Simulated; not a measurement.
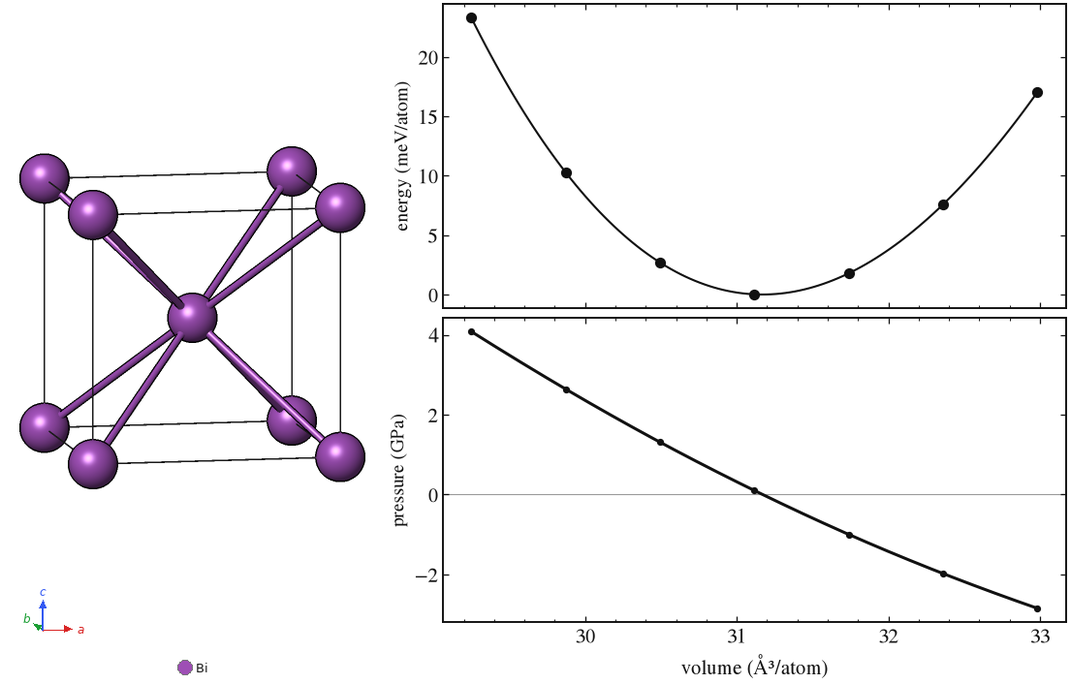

The plot gives the computed energy and pressure against volume for Bi, space group Im-3m (No. 229). The conventional cell is drawn beside the plot.

Cell as given: a = 3.432 Å, b = 3.432 Å, c = 3.432 Å, α = 109.47°, β = 109.47°, γ = 109.47°; 1 atom.

How it was computed, with an electronic-structure code: all-electron LAPW DFT, no spin polarisation; energies at scaled volumes of the given cell, shape and fractions fixed, counted from the fit's minimum, third-order Birch-Murnaghan fit. Level: r2SCAN.

- k mesh: 9×9×9
- occupations: Fermi–Dirac
- smearing width: 0.05 eV
- potentials: all electron LAPW, scalar relativistic
- program settings: basis error eV/atom 0.001

> How stiff is the solid, and where is its volume at rest?

A third-order Birch–Murnaghan fit gives V0 = 31.17 Å³/atom, B0 = 56.8 GPa and B′ = 4.0.

> Read off the course of the pressure.

It falls from 4.08 GPa at volume 29.25 Å³/atom to −2.85 GPa at 32.98 Å³/atom, and changes sign near 31.17 Å³/atom.

Note: spin-orbit coupling left out, heavy elements.

Cost: a run of the r2SCAN equation of state behind this took 26 s of wall time on one thread of AMD EPYC 7R13 (Zen 3). The host was shared, and the program was a development build.
